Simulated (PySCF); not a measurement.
**monofluorosilane (SiH3F): spin-spin couplings and electronic excitations at several levels of theory**

How much do the spin-spin couplings and electronic excitations of monofluorosilane (SiH3F) (`F[SiH3]`) depend on the level of theory, and what does each level cost?

Computed with PySCF 2.14.0, with density-fitted response routines of our own, on a single molecule in the gas phase. Atoms are numbered from 0 throughout.

**Measured values to compare with.**

From NIST CCCBDB Release 22 (SRD 101), experimental dipoles, for the gas: dipole moment 1.297 D.

The results are compared with them further down.

## Step 1: The molecule as given

5 atoms, charge 0, multiplicity 1; geometry from: GFN2-xTB. The atoms were then displaced at random by about 0.03 Å, so the start is not that level's minimum.

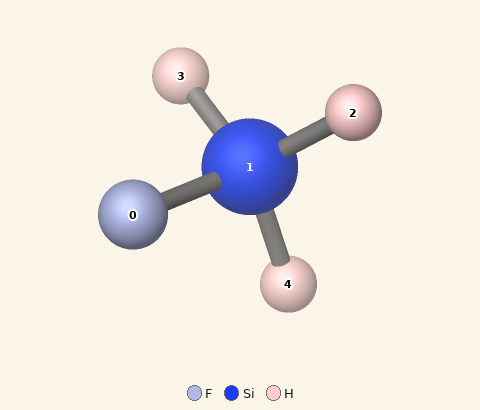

The starting geometry (fluorine light blue, silicon blue, hydrogen pink), atoms numbered.

## Step 2: Geometry optimisation at PBE0-D3(BJ)/def2-SVP

What the job is given:

```
{"job": {"xc": "PBE0", "basis": "def2-SVP", "d3": "d3bj", "grid": 1, "shake": 0.03, "kind": "geom"}, "charge": 0, "multiplicity": 1}
F      1.561720    -0.127910    -0.195890
Si    -0.106790    -0.008930    -0.001120
H     -0.504820     1.391660    -0.232220
H     -0.212060    -0.441540     1.358790
H     -0.645970    -0.918060    -1.026060
```

Command:

```
$ OMP_NUM_THREADS=1 python probes_run.py task.json out
```

One launch serves the whole session: the jobs run in the order shown.

Output:

```text
step   0  E = -390.77722026  max force = 0.053970
step   1  E = -390.78342618  max force = 0.012965
step   2  E = -390.78377772  max force = 0.000831
step   3  E = -390.78378644  max force = 0.000393
optimisation converged
```

It took 2.1 s on 1 thread of Arm Neoverse V1, shared host; peak memory 0.24 GiB.

The steps of the relaxation:

| step | energy from step 0 (eV) | largest force component (eV/Å) |
| --- | --- | --- |
| 0 | 0.0000 | 2.7753 |
| 1 | -0.1689 | 0.6667 |
| 2 | -0.1784 | 0.0427 |
| 3 | -0.1787 | 0.0202 |

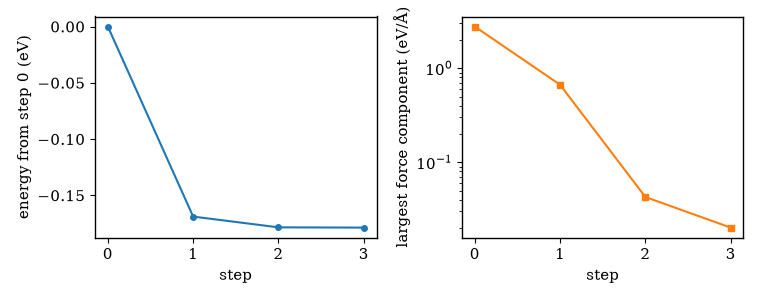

Energy and force, step by step.

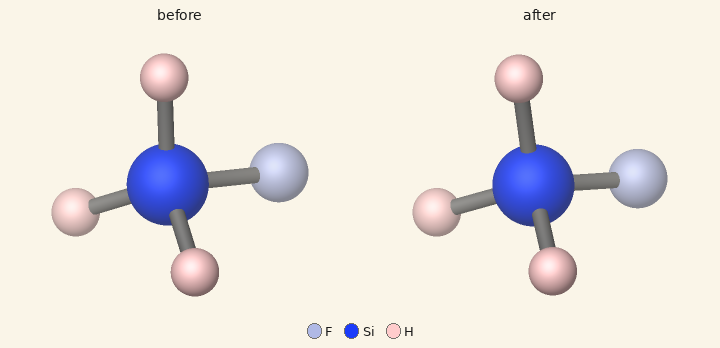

Before and after, at one scale.

Distances of close pairs at the start and the end, largest changes first:

| bond | before (Å) | after (Å) | change (Å) |
| --- | --- | --- | --- |
| F0–Si1 | 1.684 | 1.624 | -0.060 |
| Si1–H3 | 1.431 | 1.489 | +0.058 |
| Si1–H4 | 1.472 | 1.489 | +0.017 |
| Si1–H2 | 1.474 | 1.489 | +0.015 |

The end geometry stands in the next job.

| at the end point | value |
| --- | --- |
| point group (found at 0.08 Å tolerance) | C3v |
| rotational constants (GHz, main isotopes) | 83.894, 13.846, 13.842 |
| dipole moment (D) | 1.41 |

## Step 3: J couplings: B3LYP/cc-pVTZ

What the job is given:

```
{"job": {"kind": "j", "xc": "B3LYP", "basis": "cc-pVTZ"}, "charge": 0, "multiplicity": 1}
F      1.583989    -0.071185    -0.257326
Si    -0.021042    -0.020167    -0.012821
H     -0.489132     1.378583    -0.218747
H     -0.303476    -0.459865     1.381824
H     -0.678259    -0.932146    -0.989431
```

Level: B3LYP/cc-pVTZ indirect spin-spin coupling, non-relativistic, gas phase.

Output:

```text
coarse grid: 4576 points
cycle   1  E = -391.2106865574  dE = -9.641e-02  |g| = 5.734e-01  |ddm| = 3.771e+00
cycle   2  E = -391.1009632458  dE =  1.097e-01  |g| = 1.044e+00  |ddm| = 1.476e+00
cycle   3  E = -391.2605903639  dE = -1.596e-01  |g| = 3.054e-02  |ddm| = 9.232e-01
cycle   4  E = -391.2607381935  dE = -1.478e-04  |g| = 1.087e-02  |ddm| = 5.549e-02
cycle   5  E = -391.2607575598  dE = -1.937e-05  |g| = 1.411e-03  |ddm| = 1.758e-02
cycle   6  E = -391.2607580722  dE = -5.123e-07  |g| = 1.723e-04  |ddm| = 3.491e-03
final grid: 39648 points
cycle   7  E = -391.2622753545  dE = -7.364e-06  |g| = 1.385e-03  |ddm| = 1.943e-02
cycle   8  E = -391.2622750542  dE =  3.003e-07  |g| = 1.975e-03  |ddm| = 3.194e-03
cycle   9  E = -391.2622755818  dE = -5.276e-07  |g| = 1.868e-04  |ddm| = 1.911e-03
cycle  10  E = -391.2622755862  dE = -4.421e-09  |g| = 1.439e-05  |ddm| = 1.778e-04
cycle  11  E = -391.2622755862  dE = -2.183e-11  |g| = 1.801e-06  |ddm| = 1.906e-05
converged SCF energy = -391.2622755862

Indirect spin-spin couplings (Hz)
  i      j    bonds     total        FC       PSO       DSO        SD
  0 F    1 Si   1    338.762   282.910    65.266    -0.085    -9.328
  0 F    2 H    2     33.092    34.915     0.865    -1.734    -0.954
  0 F    3 H    2     33.189    35.018     0.861    -1.734    -0.956
  0 F    4 H    2     33.265    35.095     0.855    -1.731    -0.955
  1 Si   2 H    1   -181.098  -181.935     1.069    -0.185    -0.046
  1 Si   3 H    1   -181.572  -182.412     1.071    -0.185    -0.047
  1 Si   4 H    1   -181.336  -182.174     1.070    -0.185    -0.047
  2 H    3 H    2     13.919    15.132     0.868    -2.169     0.088
  2 H    4 H    2     13.846    15.054     0.866    -2.163     0.088
  3 H    4 H    2     13.983    15.205     0.872    -2.181     0.087
```

Wall time 3.1 s (1 thread of Arm Neoverse V1, shared host); peak memory 0.36 GiB.

This basis has no tight s functions, so the Fermi-contact terms are rough.

A choice of the couplings up to four bonds, sorted by the number of bonds, with means over like pairs; isotopes 19F, 1H, 29Si:

| pair | bonds | J (Hz) | Fermi contact (Hz) | measured size |
| --- | --- | --- | --- | --- |
| F0–Si1 | 1 | 338.8 | 282.9 | 278.7 |
| Si1–H2 | 1 | -181.3 | -182.2 | 233.6 |
| F0–H2 | 2 | 33.2 | 35.0 | – |
| H2–H3 | 2 | 13.9 | 15.1 | – |

Measured values: Rusakov and Rusakova, Molecules 2022, 27, 6145.

## Step 4: Spin-spin couplings: B3LYP/6-31G*

What the job is given:

```
{"job": {"kind": "j", "xc": "B3LYP", "basis": "6-31G*"}, "charge": 0, "multiplicity": 1}
F      1.583989    -0.071185    -0.257326
Si    -0.021042    -0.020167    -0.012821
H     -0.489132     1.378583    -0.218747
H     -0.303476    -0.459865     1.381824
H     -0.678259    -0.932146    -0.989431
```

Level: B3LYP/6-31G* indirect spin-spin coupling, non-relativistic, gas phase.

Output:

```text
coarse grid: 4576 points
cycle   1  E = -391.1378913921  dE = -8.253e-02  |g| = 5.726e-01  |ddm| = 1.733e+00
cycle   2  E = -391.0296847456  dE =  1.082e-01  |g| = 1.002e+00  |ddm| = 1.089e+00
cycle   3  E = -391.1928428548  dE = -1.632e-01  |g| = 2.019e-02  |ddm| = 7.226e-01
cycle   4  E = -391.1929499552  dE = -1.071e-04  |g| = 7.085e-03  |ddm| = 3.423e-02
cycle   5  E = -391.1929644755  dE = -1.452e-05  |g| = 8.272e-04  |ddm| = 9.371e-03
cycle   6  E = -391.1929646859  dE = -2.104e-07  |g| = 9.205e-05  |ddm| = 1.202e-03
final grid: 39648 points
cycle   7  E = -391.1775549439  dE = -1.376e-06  |g| = 1.531e-03  |ddm| = 4.144e-03
cycle   8  E = -391.1775544574  dE =  4.865e-07  |g| = 2.337e-03  |ddm| = 2.366e-03
cycle   9  E = -391.1775553207  dE = -8.633e-07  |g| = 6.092e-05  |ddm| = 1.480e-03
cycle  10  E = -391.1775553218  dE = -1.089e-09  |g| = 1.103e-05  |ddm| = 9.383e-05
cycle  11  E = -391.1775553218  dE = -3.820e-11  |g| = 1.894e-06  |ddm| = 1.607e-05
converged SCF energy = -391.1775553218

Indirect spin-spin couplings (Hz)
  i      j    bonds     total        FC       PSO       DSO        SD
  0 F    1 Si   1    266.733   215.142    58.086    -0.125    -6.370
  0 F    2 H    2     38.392    40.378     0.232    -1.644    -0.574
  0 F    3 H    2     38.529    40.518     0.231    -1.643    -0.577
  0 F    4 H    2     38.579    40.571     0.225    -1.640    -0.577
  1 Si   2 H    1   -202.001  -202.429     1.116    -0.216    -0.472
  1 Si   3 H    1   -202.454  -202.883     1.116    -0.216    -0.472
  1 Si   4 H    1   -202.264  -202.693     1.117    -0.216    -0.473
  2 H    3 H    2     14.621    16.453     0.228    -2.088     0.028
  2 H    4 H    2     14.544    16.371     0.227    -2.083     0.028
  3 H    4 H    2     14.692    16.535     0.230    -2.100     0.028
```

Wall time 1.2 s (1 thread of Arm Neoverse V1, shared host); peak memory 0.36 GiB.

This basis has no tight s functions, so the Fermi-contact terms are rough.

Key values: J(F0,Si1) 266.7 Hz, J(Si1,H2) -202.2 Hz, J(F0,H2) 38.5 Hz (means over like pairs).

## Step 5: TDDFT and polarisability: HF/def2-SVPD

What the job is given:

```
{"job": {"kind": "uv", "xc": "HF", "basis": "def2-SVPD", "ip": true}, "charge": 0, "multiplicity": 1}
F      1.583989    -0.071185    -0.257326
Si    -0.021042    -0.020167    -0.012821
H     -0.489132     1.378583    -0.218747
H     -0.303476    -0.459865     1.381824
H     -0.678259    -0.932146    -0.989431
```

With the program's defaults for keys left out, this is: TDDFT HF/def2-SVPD, vertical, gas phase, core orbitals frozen in the response.

Output:

```text
final grid: 39648 points
cycle   1  E = -389.9550131348  dE = -2.791e-01  |g| = 4.428e-01  |ddm| = 1.939e+00
cycle   2  E = -389.9902691760  dE = -3.526e-02  |g| = 2.606e-01  |ddm| = 6.519e-01
cycle   3  E = -390.0013922435  dE = -1.112e-02  |g| = 3.525e-02  |ddm| = 1.979e-01
cycle   4  E = -390.0018196784  dE = -4.274e-04  |g| = 5.816e-03  |ddm| = 1.157e-01
cycle   5  E = -390.0018364105  dE = -1.673e-05  |g| = 7.865e-04  |ddm| = 2.918e-02
cycle   6  E = -390.0018368060  dE = -3.955e-07  |g| = 1.457e-04  |ddm| = 3.578e-03
cycle   7  E = -390.0018368229  dE = -1.683e-08  |g| = 2.532e-05  |ddm| = 3.908e-04
cycle   8  E = -390.0018368233  dE = -4.517e-10  |g| = 5.210e-06  |ddm| = 7.552e-05
converged SCF energy = -390.0018368233

Static polarisability (au): isotropic 26.239, principal 24.632 27.034 27.050

Singlet excitations
state   eV       nm        f      main configurations
  1   9.2778    133.6   0.01436   H->L+1 0.82, H->L 0.11
  2   9.2863    133.5   0.01446   H-1->L+1 0.82, H-1->L 0.11
  3  10.2460    121.0   0.00000   H-1->L+2 0.45, H->L+3 0.45
  4  10.5688    117.3   0.29880   H->L 0.76, H->L+1 0.10
  5  10.5766    117.2   0.30117   H-1->L 0.76, H-1->L+1 0.10
  6  11.6234    106.7   0.43888   H->L+2 0.35, H-1->L+3 0.27, H->L+3 0.15
  7  11.6251    106.7   0.44037   H-1->L+2 0.31, H->L+3 0.30, H->L+2 0.17
  8  11.7347    105.7   0.02052   H-1->L+3 0.53, H->L+2 0.40
  9  13.0063     95.3   0.19181   H->L+4 0.32, H->L+6 0.15, H-1->L+5 0.15
 10  13.0118     95.3   0.18944   H-1->L+4 0.31, H->L+5 0.16, H-1->L+6 0.15

Triplet excitations (Tamm-Dancoff, eV): 8.2957 8.3030 9.0889 9.0914
Vertical ionisation energy (delta-SCF) = 12.3416 eV
```

It took 0.81 s on 1 thread of Arm Neoverse V1, shared host; peak memory 0.36 GiB.

The orbitals next to the gap, with their largest atomic shares:

| orbital | eV | atoms |
| --- | --- | --- |
| HOMO−3 | -18.17 | F0 90 %, Si1 8 % |
| HOMO−2 | -17.42 | F0 38 %, Si1 30 %, H3 11 % |
| HOMO−1 | -13.40 | Si1 40 %, H3 30 %, H4 20 % |
| HOMO | -13.39 | Si1 40 %, H2 32 %, H4 15 % |
| LUMO | 2.37 | Si1 77 %, H3 6 %, H4 6 % |
| LUMO+1 | 2.92 | Si1 46 %, H3 14 %, H2 14 % |
| LUMO+2 | 3.97 | Si1 62 %, H3 17 %, H4 10 % |

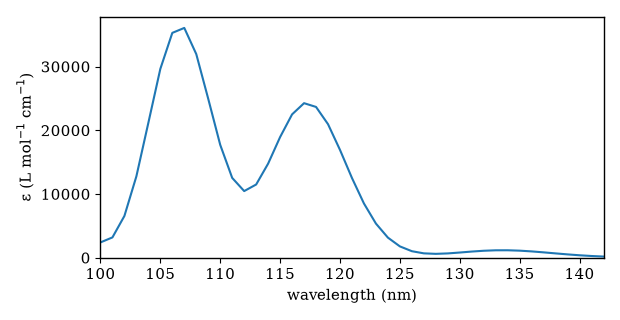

Absorption spectrum: each of the 10 states is a Gaussian band of 0.4 eV half-width at 1/e. Beyond the last state computed it falls off for lack of states.

Ground-state properties from the same run:

| property | computed | measured |
| --- | --- | --- |
| dipole moment (D) | 1.63 | 1.30 |
| polarisability (Å³) | 3.89 | – |
| HOMO–LUMO gap (eV) | 15.76 | – |
| −ε(HOMO) (eV) | 13.39 | – |

Measured: gas; NIST CCCBDB Release 22 (SRD 101), experimental dipoles.

## Step 6: Ultraviolet spectrum: LDA/def2-SVPD

What the job is given:

```
{"job": {"kind": "uv", "xc": "LDA", "basis": "def2-SVPD", "ip": true}, "charge": 0, "multiplicity": 1}
F      1.583989    -0.071185    -0.257326
Si    -0.021042    -0.020167    -0.012821
H     -0.489132     1.378583    -0.218747
H     -0.303476    -0.459865     1.381824
H     -0.678259    -0.932146    -0.989431
```

Method: TDDFT LDA/def2-SVPD, vertical, gas phase, core orbitals frozen in the response.

Output:

```text
coarse grid: 4576 points
cycle   1  E = -389.1196495805  dE = -6.076e-02  |g| = 4.505e-01  |ddm| = 2.102e+00
cycle   2  E = -388.9530215115  dE =  1.666e-01  |g| = 1.107e+00  |ddm| = 1.180e+00
cycle   3  E = -389.1555705728  dE = -2.025e-01  |g| = 3.191e-02  |ddm| = 8.278e-01
cycle   4  E = -389.1558400796  dE = -2.695e-04  |g| = 1.432e-02  |ddm| = 8.926e-02
cycle   5  E = -389.1558953883  dE = -5.531e-05  |g| = 2.918e-03  |ddm| = 2.201e-02
cycle   6  E = -389.1558974673  dE = -2.079e-06  |g| = 3.541e-04  |ddm| = 3.414e-03
final grid: 39648 points
cycle   7  E = -389.1898486035  dE = -3.402e-06  |g| = 7.906e-04  |ddm| = 1.550e-02
cycle   8  E = -389.1898485882  dE =  1.522e-08  |g| = 8.502e-04  |ddm| = 2.191e-03
cycle   9  E = -389.1898487358  dE = -1.475e-07  |g| = 3.741e-04  |ddm| = 1.101e-03
cycle  10  E = -389.1898487577  dE = -2.192e-08  |g| = 4.311e-05  |ddm| = 3.156e-04
cycle  11  E = -389.1898487582  dE = -5.732e-10  |g| = 6.312e-06  |ddm| = 7.533e-05
converged SCF energy = -389.1898487582

Static polarisability (au): isotropic 30.627, principal 29.152 31.356 31.372

Singlet excitations
state   eV       nm        f      main configurations
  1   7.2691    170.6   0.00329   H->L 0.99
  2   7.2751    170.4   0.00328   H-1->L 0.99
  3   8.5494    145.0   0.08372   H->L+1 0.96
  4   8.5560    144.9   0.08416   H-1->L+1 0.96
  5   8.8514    140.1   0.00000   H-1->L+2 0.50, H->L+3 0.50
  6   9.0801    136.5   0.00795   H->L+2 0.50, H-1->L+3 0.46
  7   9.3173    133.1   0.16627   H-1->L+3 0.22, H->L+2 0.20, H->L+3 0.19
  8   9.3206    133.0   0.16624   H->L+3 0.21, H-1->L+2 0.21, H-1->L+3 0.20
  9   9.7462    127.2   0.07493   H-2->L 0.88
 10   9.7488    127.2   0.07633   H-3->L 0.88

Triplet excitations (Tamm-Dancoff, eV): 6.8627 6.8690 8.1512 8.1537
Vertical ionisation energy (delta-SCF) = 12.1950 eV
Vertical electron affinity (delta-SCF) = -1.2809 eV
```

It took 4.4 s on 1 thread of Arm Neoverse V1, shared host; peak memory 0.36 GiB.

In short: HOMO -8.38 eV, LUMO -1.30 eV; lowest singlet 7.27 eV.

## Step 7: Excited states and response: PBE/def2-SVPD

What the job is given:

```
{"job": {"kind": "uv", "xc": "PBE", "basis": "def2-SVPD", "ip": true}, "charge": 0, "multiplicity": 1}
F      1.583989    -0.071185    -0.257326
Si    -0.021042    -0.020167    -0.012821
H     -0.489132     1.378583    -0.218747
H     -0.303476    -0.459865     1.381824
H     -0.678259    -0.932146    -0.989431
```

Level: TDDFT PBE/def2-SVPD, vertical, gas phase, core orbitals frozen in the response.

Output:

```text
coarse grid: 4576 points
cycle   1  E = -390.6577944824  dE = -6.035e-02  |g| = 4.856e-01  |ddm| = 2.139e+00
cycle   2  E = -390.4736679757  dE =  1.841e-01  |g| = 1.160e+00  |ddm| = 1.209e+00
cycle   3  E = -390.6991942545  dE = -2.255e-01  |g| = 4.056e-02  |ddm| = 8.581e-01
cycle   4  E = -390.6996730931  dE = -4.788e-04  |g| = 1.632e-02  |ddm| = 1.165e-01
cycle   5  E = -390.6997472237  dE = -7.413e-05  |g| = 3.180e-03  |ddm| = 2.378e-02
cycle   6  E = -390.6997498236  dE = -2.600e-06  |g| = 3.508e-04  |ddm| = 3.878e-03
final grid: 39648 points
cycle   7  E = -390.7623390377  dE = -4.350e-06  |g| = 1.602e-03  |ddm| = 1.445e-02
cycle   8  E = -390.7623377221  dE =  1.316e-06  |g| = 3.251e-03  |ddm| = 3.290e-03
cycle   9  E = -390.7623394490  dE = -1.727e-06  |g| = 1.159e-04  |ddm| = 2.338e-03
cycle  10  E = -390.7623394533  dE = -4.337e-09  |g| = 1.832e-05  |ddm| = 2.228e-04
cycle  11  E = -390.7623394534  dE = -9.970e-11  |g| = 3.222e-06  |ddm| = 3.242e-05
converged SCF energy = -390.7623394534

Static polarisability (au): isotropic 29.900, principal 28.652 30.515 30.532

Singlet excitations
state   eV       nm        f      main configurations
  1   7.4382    166.7   0.00331   H->L 1.00
  2   7.4440    166.6   0.00329   H-1->L 1.00
  3   8.5887    144.4   0.07388   H->L+1 0.97
  4   8.5951    144.2   0.07418   H-1->L+1 0.96
  5   8.9591    138.4   0.00000   H-1->L+2 0.50, H->L+3 0.50
  6   9.1909    134.9   0.00833   H->L+2 0.51, H-1->L+3 0.45
  7   9.4030    131.9   0.13150   H-1->L+3 0.22, H->L+2 0.20, H->L+3 0.19
  8   9.4065    131.8   0.13157   H->L+3 0.21, H-1->L+2 0.21, H-1->L+3 0.20
  9   9.7831    126.7   0.06874   H-2->L 0.87
 10   9.7859    126.7   0.07017   H-3->L 0.86

Triplet excitations (Tamm-Dancoff, eV): 6.9556 6.9615 8.1018 8.1042
```

Wall time 7.6 s (1 thread of Arm Neoverse V1, shared host); peak memory 0.36 GiB.

In short: HOMO -8.35 eV, LUMO -1.06 eV; lowest singlet 7.44 eV.

## Step 8: Excited states and response: B3LYP/def2-SVPD

What the job is given:

```
{"job": {"kind": "uv", "xc": "B3LYP", "basis": "def2-SVPD", "ip": true}, "charge": 0, "multiplicity": 1}
F      1.583989    -0.071185    -0.257326
Si    -0.021042    -0.020167    -0.012821
H     -0.489132     1.378583    -0.218747
H     -0.303476    -0.459865     1.381824
H     -0.678259    -0.932146    -0.989431
```

Method: TDDFT B3LYP/def2-SVPD, vertical, gas phase, core orbitals frozen in the response.

Output:

```text
coarse grid: 4576 points
cycle   1  E = -390.9546012452  dE = -1.037e-01  |g| = 4.914e-01  |ddm| = 2.111e+00
cycle   2  E = -390.8665393350  dE =  8.806e-02  |g| = 8.919e-01  |ddm| = 1.028e+00
cycle   3  E = -390.9965942437  dE = -1.301e-01  |g| = 2.870e-02  |ddm| = 6.263e-01
cycle   4  E = -390.9967878225  dE = -1.936e-04  |g| = 8.579e-03  |ddm| = 6.869e-02
cycle   5  E = -390.9968076545  dE = -1.983e-05  |g| = 6.869e-04  |ddm| = 1.266e-02
cycle   6  E = -390.9968078089  dE = -1.544e-07  |g| = 8.970e-05  |ddm| = 1.331e-03
final grid: 39648 points
cycle   7  E = -391.0433592066  dE = -2.176e-06  |g| = 1.023e-03  |ddm| = 1.012e-02
cycle   8  E = -391.0433589551  dE =  2.515e-07  |g| = 1.625e-03  |ddm| = 1.731e-03
cycle   9  E = -391.0433593775  dE = -4.224e-07  |g| = 5.563e-05  |ddm| = 1.090e-03
cycle  10  E = -391.0433593782  dE = -7.544e-10  |g| = 1.605e-05  |ddm| = 1.011e-04
converged SCF energy = -391.0433593782

Static polarisability (au): isotropic 28.826, principal 27.402 29.528 29.546

Singlet excitations
state   eV       nm        f      main configurations
  1   7.9199    156.5   0.00502   H->L 0.99
  2   7.9265    156.4   0.00501   H-1->L 0.99
  3   9.1162    136.0   0.10997   H->L+1 0.99
  4   9.1233    135.9   0.11053   H-1->L+1 0.98
  5   9.3409    132.7   0.00000   H-1->L+2 0.50, H->L+3 0.50
  6   9.7912    126.6   0.01015   H->L+2 0.52, H-1->L+3 0.46
  7   9.9891    124.1   0.20073   H-1->L+3 0.24, H->L+2 0.21, H-1->L+2 0.20
  8   9.9930    124.1   0.20203   H->L+3 0.23, H-1->L+2 0.22, H-1->L+3 0.22
  9  10.7255    115.6   0.09642   H-2->L 0.92
 10  10.7273    115.6   0.09747   H-3->L 0.92

Triplet excitations (Tamm-Dancoff, eV): 7.4205 7.4270 8.5243 8.5259
Vertical ionisation energy (delta-SCF) = 12.5145 eV
```

Wall time 3.8 s (1 thread of Arm Neoverse V1, shared host); peak memory 0.36 GiB.

This run: HOMO -9.62 eV, LUMO -0.42 eV; lowest singlet 7.92 eV.

## Step 9: Ultraviolet spectrum: PBE0/def2-SVPD

What the job is given:

```
{"job": {"kind": "uv", "xc": "PBE0", "basis": "def2-SVPD", "ip": true}, "charge": 0, "multiplicity": 1}
F      1.583989    -0.071185    -0.257326
Si    -0.021042    -0.020167    -0.012821
H     -0.489132     1.378583    -0.218747
H     -0.303476    -0.459865     1.381824
H     -0.678259    -0.932146    -0.989431
```

With the program's defaults for keys left out, this is: TDDFT PBE0/def2-SVPD, vertical, gas phase, core orbitals frozen in the response.

Output:

```text
coarse grid: 4576 points
cycle   1  E = -390.7101497583  dE = -1.171e-01  |g| = 4.600e-01  |ddm| = 2.050e+00
cycle   2  E = -390.6512040291  dE =  5.895e-02  |g| = 7.628e-01  |ddm| = 9.384e-01
cycle   3  E = -390.7474355357  dE = -9.623e-02  |g| = 2.373e-02  |ddm| = 5.422e-01
cycle   4  E = -390.7475591885  dE = -1.237e-04  |g| = 6.659e-03  |ddm| = 5.673e-02
cycle   5  E = -390.7475709662  dE = -1.178e-05  |g| = 3.489e-04  |ddm| = 1.129e-02
cycle   6  E = -390.7475710165  dE = -5.029e-08  |g| = 7.585e-05  |ddm| = 1.229e-03
final grid: 39648 points
cycle   7  E = -390.7947359661  dE = -2.972e-06  |g| = 2.186e-04  |ddm| = 1.147e-02
cycle   8  E = -390.7947359816  dE = -1.549e-08  |g| = 6.279e-05  |ddm| = 5.694e-04
cycle   9  E = -390.7947359823  dE = -6.991e-10  |g| = 4.127e-05  |ddm| = 1.342e-04
cycle  10  E = -390.7947359826  dE = -2.749e-10  |g| = 1.913e-05  |ddm| = 4.194e-05
converged SCF energy = -390.7947359826

Static polarisability (au): isotropic 28.664, principal 27.296 29.341 29.357

Singlet excitations
state   eV       nm        f      main configurations
  1   7.9915    155.1   0.00543   H->L 0.99
  2   7.9983    155.0   0.00543   H-1->L 0.99
  3   9.3175    133.1   0.12125   H->L+1 0.99
  4   9.3248    133.0   0.12196   H-1->L+1 0.98
  5   9.4151    131.7   0.00001   H-1->L+2 0.50, H->L+3 0.50
  6   9.9158    125.0   0.01069   H->L+2 0.52, H-1->L+3 0.46
  7  10.1249    122.5   0.22460   H-1->L+3 0.24, H-1->L+2 0.21, H->L+3 0.21
  8  10.1286    122.4   0.22579   H-1->L+3 0.23, H->L+3 0.22, H-1->L+2 0.22
  9  10.9311    113.4   0.11984   H-2->L 0.91
 10  10.9327    113.4   0.12083   H-3->L 0.91

Triplet excitations (Tamm-Dancoff, eV): 7.3977 7.4043 8.5449 8.5463
Vertical ionisation energy (delta-SCF) = 12.4912 eV
```

Run time: 3.5 s. Hardware: 1 thread of Arm Neoverse V1, shared host; peak memory 0.36 GiB.

This run: HOMO -9.82 eV, LUMO -0.18 eV; lowest singlet 7.99 eV.

(Part 1 of 2 ends here.)
